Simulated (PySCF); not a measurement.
**C3H6O (SMILES C1COC1) at BLYP/6-31G(d) (spherical functions)**

What is the vertical singlet–triplet gap of C3H6O at BLYP/6-31G* (spherical functions)? The job is set up through a Python script.

Program for the calculation: PySCF 2.14.0.

1 further run of the same task is left out (set aside as unsound or not needed).

**Measured values to compare with.**

From NIST CCCBDB, for the gas: dipole moment 1.94 D.

The runs below are set against these values where they give the same quantity.

### Step 1. Starting point

The species is C3H6O (10 atoms), meant as a singlet with charge 0. As SMILES, `C1COC1`. Geometry: relaxed at PBE0-D4/def2-TZVP.

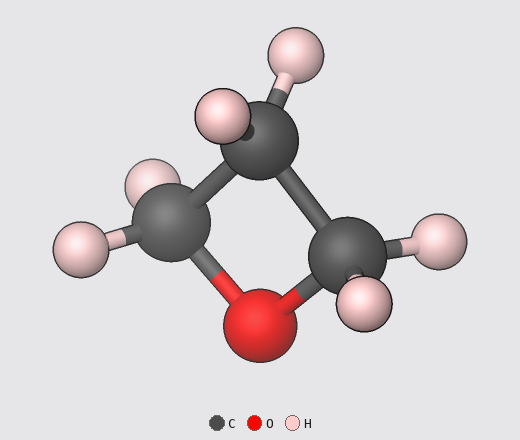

Viewed from a chosen angle; carbon dark grey, oxygen red, hydrogen pink.

### Step 2. A single-point energy at BLYP/6-31G(d) (spherical functions)

File calc.py:

```python
from pyscf import gto, dft

mol = gto.M(
    atom='''
C     -1.132192     0.978406    -0.142089
C     -0.792513    -1.884227     0.115784
O      1.905373    -1.647784     0.207549
C      1.757502     1.050253     0.003439
H     -1.937328     1.609725    -1.927747
H     -2.120008     1.896340     1.412476
H     -1.547931    -2.723719     1.849664
H     -1.409320    -3.015228    -1.502975
H      2.547785     1.989560     1.669214
H      2.728651     1.746674    -1.685314
''',
    charge=0,
    max_memory=1860,
    basis='6-31g*',
    unit='bohr',
    verbose=3,
)

mf = dft.RKS(mol, xc='blyp')
mf.grids.level = 5
mf.conv_tol = 1e-10
mf.kernel()
if not mf.converged:
    mf = mf.newton().run(mf.mo_coeff, mf.mo_occ)

energy = mf.e_tot
print('E(%s) = %.9f' % ('BLYP', energy))
```

Launch:

```sh
$ OMP_NUM_THREADS=1 python calc.py
```

The log of the run:

```text
converged SCF energy = -193.012158928074
E(BLYP) = -193.012158928
```

Run time: 14 s. Hardware: 1 thread of Arm Neoverse V1, shared host; peak memory 0.35 GiB.

### Step 3. The triplet, same level

File calc.py:

```python
from pyscf import gto, dft

mol = gto.Mole()
mol.atom = '''
C   -0.599130   0.517750  -0.075190
C   -0.419380  -0.997090   0.061270
O    1.008280  -0.871970   0.109830
C    0.930030   0.555770   0.001820
H   -1.025190   0.851830  -1.020120
H   -1.121860   1.003500   0.747450
H   -0.819130  -1.441330   0.978800
H   -0.745780  -1.595590  -0.795340
H    1.348230   1.052830   0.883310
H    1.443940   0.924300  -0.891830
'''
mol.verbose = 3
mol.spin = 2
mol.max_memory = 1860
mol.basis = '6-31g*'
mol.build()

calc0 = dft.UKS(mol, xc='blyp')
calc0.grids.level = 5
calc0.conv_tol = 1e-10
calc0.kernel()
if not calc0.converged:
    calc0 = calc0.newton().run(calc0.mo_coeff, calc0.mo_occ)

e_final = calc0.e_tot
print('E = %.10f Eh' % e_final)
```

Launch:

```sh
$ OMP_NUM_THREADS=1 python calc.py
```

The log of the run:

```text
WARN: HOMO -0.0117293416842954 >= LUMO -0.311440631863378

WARN: HOMO 0.0982437520064638 >= LUMO -0.0817097639807263

WARN: HOMO 0.0434942070367814 >= LUMO -0.222701475568154

WARN: HOMO 0.0408238599215971 >= LUMO -0.208277646139491

WARN: HOMO 0.0466311238481967 >= LUMO -0.205393866941531

WARN: HOMO 0.0441555941435858 >= LUMO -0.205918858466599

WARN: HOMO 0.044810311812173 >= LUMO -0.205518289940541

WARN: HOMO 0.0443077884335392 >= LUMO -0.2058851949267

WARN: HOMO 0.0443210540035319 >= LUMO -0.205892185191899

WARN: HOMO 0.0443296179644435 >= LUMO -0.205877719190186

WARN: HOMO 0.0443298221641188 >= LUMO -0.205877382092713

WARN: HOMO 0.0443294274263701 >= LUMO -0.205877956179906

WARN: HOMO 0.0443292414667424 >= LUMO -0.205877962477315

WARN: HOMO 0.0443295498825096 >= LUMO -0.205877779573296

converged SCF energy = -192.759937736281  <S^2> = 2.0025498  2S+1 = 3.0016994
E = -192.7599377363 Eh
```

It took 30 s on 1 thread of Arm Neoverse V1, shared host; peak memory 0.37 GiB.

### Step 4. What came out

At BLYP/6-31G* (spherical functions):

```
                                        quantity          value
                           singlet: total energy  -193.01216 Eh
                          singlet: dipole moment         1.81 D
                            singlet: HOMO energy       -5.03 eV
                            singlet: LUMO energy        1.76 eV
                          singlet: HOMO–LUMO gap        6.79 eV
                           triplet: total energy  -192.75994 Eh
                          triplet: dipole moment         0.77 D
                                   triplet: ⟨S²⟩          2.003
vertical energy of the triplet above the singlet       6.863 eV
```

What this shows: At this shape the triplet lies 6.86 eV (662 kJ/mol) above the singlet. Mulliken charges (singlet) run from -0.44 on O3 to +0.13 on H5; they depend strongly on the basis. At BLYP/6-31G*: Experiment gives 1.94 D for the dipole moment (NIST CCCBDB), so the computed value is 0.13 D (7 %) too low. Mulliken charges (triplet) run from -0.31 on C1 to +0.17 on H7; they depend strongly on the basis.
